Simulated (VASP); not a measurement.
# V3Sb2: pressure against volume scale, fitted and tested on a withheld row

System: V3Sb2, 6 V and 4 Sb in the cell, space group R-3m. From the study “V3Sb2: structure and properties in VASP”.

Method: LDA, spin-polarised from a ferromagnetic start; plane waves and PAW (V_sv, Sb) (VASP 6.6.1). Settings shared by all rows: PAW datasets (V_sv, Sb), PAW release LDA 64, 6×6×6 k-mesh, ENCUT 400 eV, ISMEAR 1, SIGMA 0.2 eV, starting moments 2 2 2 2 2 2 0 0 0 0 μB. Spin-orbit coupling is left out, and with elements this heavy it would split and shift bands near the Fermi level. Only the typed magnetic starts were tried, so the magnetic ground state may differ and with it the other results. Modes at Γ alone can't show that the crystal is stable at other wave vectors. No search among competing phases was made, and a listed structure need not be the one stable at ambient conditions. All values are for a static lattice at zero temperature.

Results; the value marked ? is withheld:

```
volume scale  pressure (GPa)
        0.94           11.17
        0.96               ?
        0.98            3.30
           1           -0.04
        1.02           -3.04
        1.04           -5.73
        1.06           -8.14
```

**Question.** Choose a law, fit it, and give the withheld pressure (volume scale = 0.96).

**Law.** The bulk modulus is B = −dP/d ln V, and it changes with volume, so the pressure is fitted as a parabola in u = ln(V/1). In symbols, P = c0 + c1 u + c2 u², with pressure in GPa.

**Fit.** Least squares on 6 rows gives c0 = -0.039056, c1 = -159.27 and c2 = 351.678.

```
volume scale          u  computed     fit  computed − fit
        0.94  -0.061875     11.17  11.162           0.008
        0.98  -0.020203      3.30   3.322          -0.022
           1          0     -0.04  -0.039          -0.001
        1.02   0.019803     -3.04  -3.055           0.015
        1.04   0.039221     -5.73  -5.745           0.015
        1.06   0.058269     -8.14  -8.126          -0.014
```

At V = 1, where u = 0, the slope gives B = −dP/d ln V = 159 GPa. The fit crosses zero pressure at u = -2.4e-4, V = 0.9998.

Shape and fractional positions are held, so this modulus can lie above that of a cell free to relax.

**Prediction.** At volume scale = 0.96, u = -0.040822, so the law predicts 7.049 GPa. The computed value is 7.02 GPa, 0.029 below the prediction (0.4 % of it). The row lies between fitted rows, so this is an interpolation. The miss is 2 times the rms residual of the fit, 0.014.

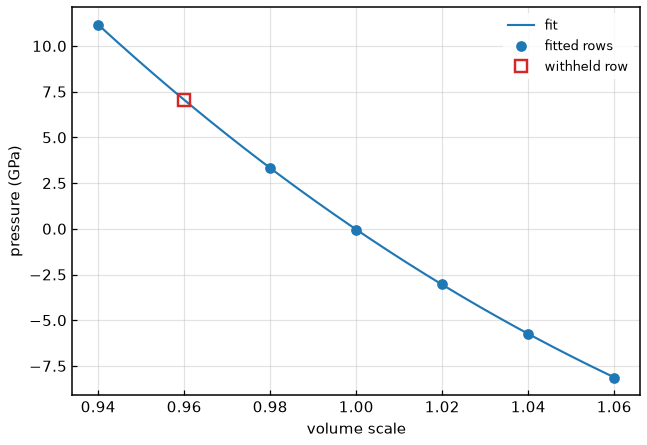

The rows, the fitted law and the withheld row.

Measured cost of this study's runs, whether or not they are used above (VASP, SCF, LDA, spin-polarised, V3Sb2, 10 atoms, k-mesh 6×6×6, cutoff 400 eV): 7 runs, 51 to 57 s each, on 8 MPI ranks of AMD EPYC 9R45 (Zen 5), shared host.

[Lines on the potential files, build, host, timing and source positions are cut from VASP's logs without a mark.]

[Logs are printed without paths, hosts, clocks, repeated set-up lines and the standing remarks that a program may print on its own settings, such as how far it seeks lower states.]

[Hosts, paths, dates, database ids (printed as entryN), source tags and the programs' standing remarks are cut or masked in the printed files.]

[A measured line is paired with the nearest computed mode of its activity, which favours agreement.]

[In band tables of VASP the shares of atoms and orbitals are scaled to a sum of 1 inside the atoms' spheres.]
